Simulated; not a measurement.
# Optical response of InSe

InSe (space group R3m, No. 160); a = 4.000 Å and c = 25.320 Å. The response was computed with r²SCAN, from independent transitions between the bands, on a mesh of 10 × 10 × 10 k-points with the bands interpolated in between, with Gaussian lines of 0.17 eV full width.

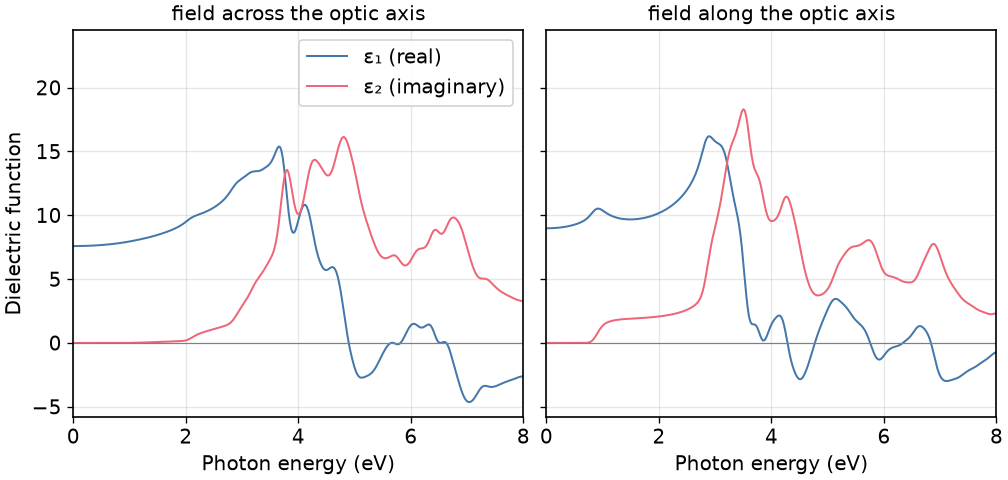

With the ions held still, the dielectric constant at zero frequency is 7.59 with the field across the optic axis; its root, 2.75, is the refractive index between the lattice vibrations and the gap. ε₂ is largest at 4.8 eV, where it reaches 16.1, with further clear peaks at 3.8, 4.3 and 6.8 eV. ε₁ first turns negative at 4.9 eV. With the field along the optic axis, ε₁ starts from 8.98 (an index of 3.00). ε₂ is largest at 3.5 eV, where it reaches 18.3, with further clear peaks at 4.3, 5.7 and 6.9 eV. ε₁ first turns negative at 4.3 eV. The smallest vertical gap is 0.87 eV; what little ε₂ shows below it comes from the line width.

The attraction between electron and hole is left out; it would move strength to lower energies. Local fields are left out too. The gap of r²SCAN is as a rule too small: direct transitions that show just above it here may need more energy in the real crystal. Spin–orbit coupling, sizeable for In, isn't included.

The run (SCF, optical response and bands, r2SCAN, InSe, 4 atoms, k-mesh 7×7×7, cutoff 500 eV, dense mesh 10×10×10) took 2.8 min on 4 threads of AMD EPYC 7B13 (Zen 3), shared host.
